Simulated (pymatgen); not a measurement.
# SrCu₂GeS₄ seen with X-rays and with neutrons

SrCu₂GeS₄ (space group I4̄2m, No. 121), a = 6.320 Å and c = 8.276 Å (computed by DFT). Both patterns were computed from this one structure by kinematic theory, for Cu Kα₁ radiation (1.5406 Å) and neutrons of 1.1545 Å (nuclear scattering alone). The axis Q = 4π sin θ/λ doesn’t depend on the wavelength, so lines of the same planes stand at the same place.

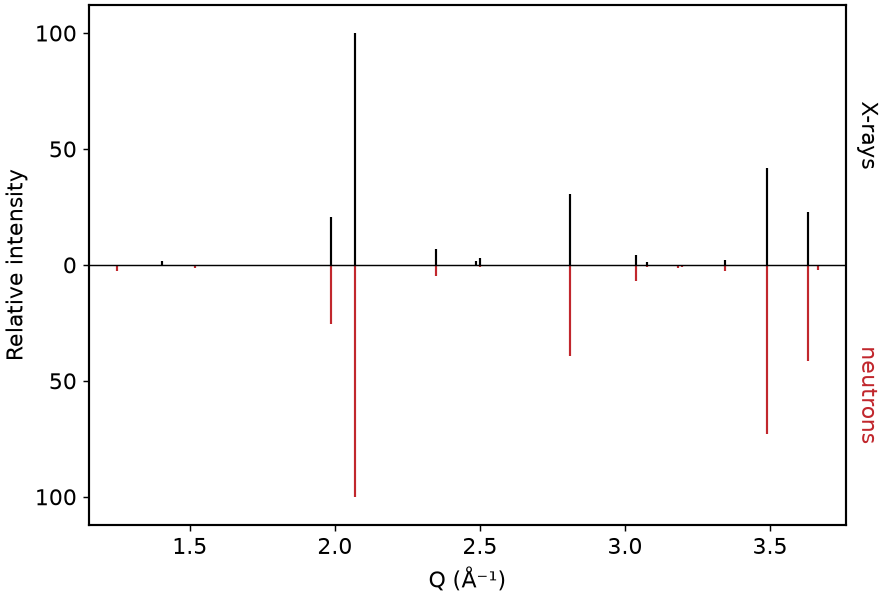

(112), at d = 3.036 Å, is the strongest line with both in the range shown. (312) goes from 42 % with X-rays to 73 % with neutrons. X-rays scatter from electrons, so Sr with 38 of them outweighs S with 16, and the atoms' scattering falls off towards high Q. Neutrons scatter from nuclei, without such a fall-off, and with scattering lengths that have nothing to do with the number of electrons: 7.0 fm for Sr, 8.2 fm for Ge, 7.7 fm for Cu and 2.8 fm for S. The X-ray pattern was computed with B factors of 0.5 to 0.6 Å², the neutron pattern with B factors of 0.5 to 0.8 Å². Both patterns are scaled to their strongest line in the range shown; lines under about 1 % are missing. Whether SrCu₂GeS₄ takes this structure at room conditions isn't tested here.

Wall times of the underlying runs (pymatgen, SrCu2GeS4), all on 1 thread of Arm Neoverse N1, shared host:

| run | wall time |
| --- | --- |
| X-ray powder pattern | 2.2 s |
| neutron powder pattern | 2.2 s |
